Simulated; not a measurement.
# Single-point calculation of Cd5O5

Cd5O5, computed with RHF/def2-TZVP.

The geometry comes from this level: PBE0-D4/def2-SVP.

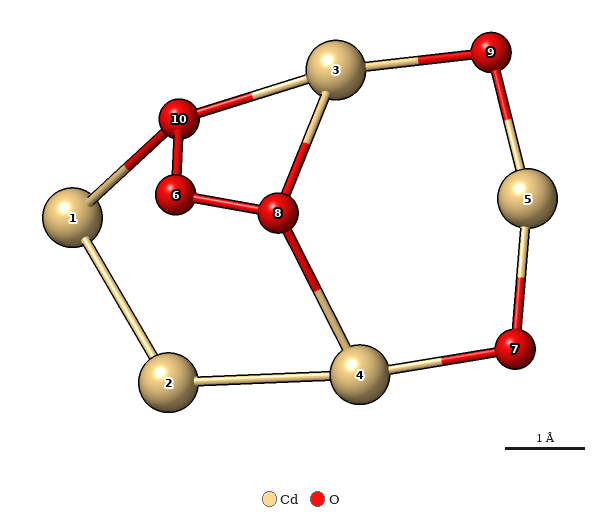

*The input geometry (ball-and-stick view, seen at a tilt; atoms are numbered from 1 in the order of the input). Sticks mark near contacts.*

Bond lengths as drawn: Cd–Cd 2.69 to 2.88 Å, Cd–O 1.98 to 2.48 Å and O–O 1.39 to 1.43 Å.

**Key numbers**

- outcome: converged
- total energy: −32887.0753 eV
- SCF solution under orbital rotations: stable
- HOMO: −7.20 eV
- LUMO: −0.51 eV
- hardware: 4 threads of Intel Xeon, 31 GiB of memory available, shared host
- wall time: 17 s (CPU time 63 s)
- peak memory: 2.2 GiB

**The input**
```yaml
crystal:
  periodic: [false, false, false]
  atoms:
    - {symbol: Cd, position_ang: [-0.771169, 0.303283, -3.592864]}
    - {symbol: Cd, position_ang: [-2.319608, 1.035464, -1.283065]}
    - {symbol: Cd, position_ang: [1.791381, -0.637779, -0.260634]}
    - {symbol: Cd, position_ang: [-1.750784, 0.348248, 1.258865]}
    - {symbol: Cd, position_ang: [0.537936, -1.469395, 2.342785]}
    - {symbol: O, position_ang: [0.309653, 1.502173, -1.041855]}
    - {symbol: O, position_ang: [-1.220937, -0.741660, 2.888661]}
    - {symbol: O, position_ang: [0.286804, 1.033368, 0.269680]}
    - {symbol: O, position_ang: [2.164191, -1.887154, 1.255440]}
    - {symbol: O, position_ang: [0.972533, 0.513422, -1.837002]}
basis:
  gaussian: {orbitals: def2-TZVP, initial_orbitals: start.molden}
hamiltonian: {xc: hf}
scf: {omitted_lower_state_checks: [starts]}
output: {orbitals: {seedname: orbitals}}
```

Run as:
```bash
dft run in.yaml --threads 4 --pin off --events-out ev --progress --plain --max-ram 4787MiB
```

**Output**
```
Functional definition: HF
  name "HF"
  cite "Fock, Z. Phys. 61, 126 (1930) doi:10.1007/BF01340294"
  parent pbe
  exchange = exact_x
  correlation = 0
these checks for a lower state are left out or cut short: starts
3390 factors; their error is unknown
mean field evaluation 1: about -32882.3503 eV, gradient 3.9e1 eV
mean field evaluation 2: about -32885.4385 eV, gradient 3.1e0 eV
mean field evaluation 4: about -32885.5333 eV, gradient 4.4e-4 eV
mean field evaluation 8: about -32887.0753 eV, gradient 7.1e-3 eV
mean field -32887.07529695 eV, -1208.5777255026 hartree, gradient 1.7e-5 eV, S^2 0.000000; 0 other end points of the search recorded, 0 dependent functions left out
reference -32887.07529695 eV, -1208.5777255026 hartree; 70, 70 occupied and 285, 285 virtual orbitals, 3390 factors
Total energy: -32887.07529695 eV, -1208.5777255026 hartree
Checks for a lower state left out: starts
```

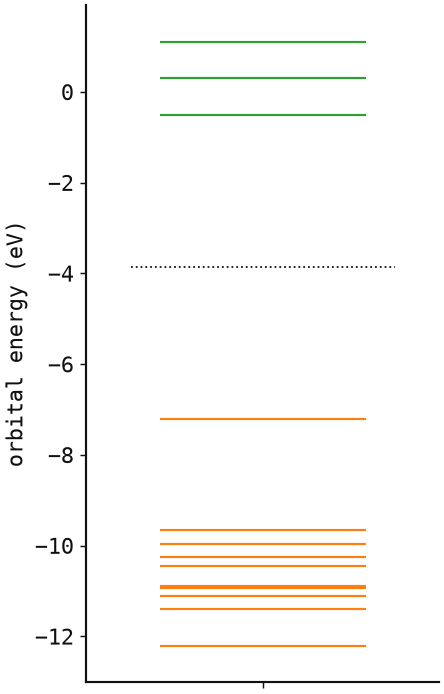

*Orbital energies near the frontier; the dotted line parts filled from empty levels, and levels within 0.02 eV of each other stand side by side.*

Highest filled −7.20 eV, lowest empty −0.51 eV, 6.69 eV apart.
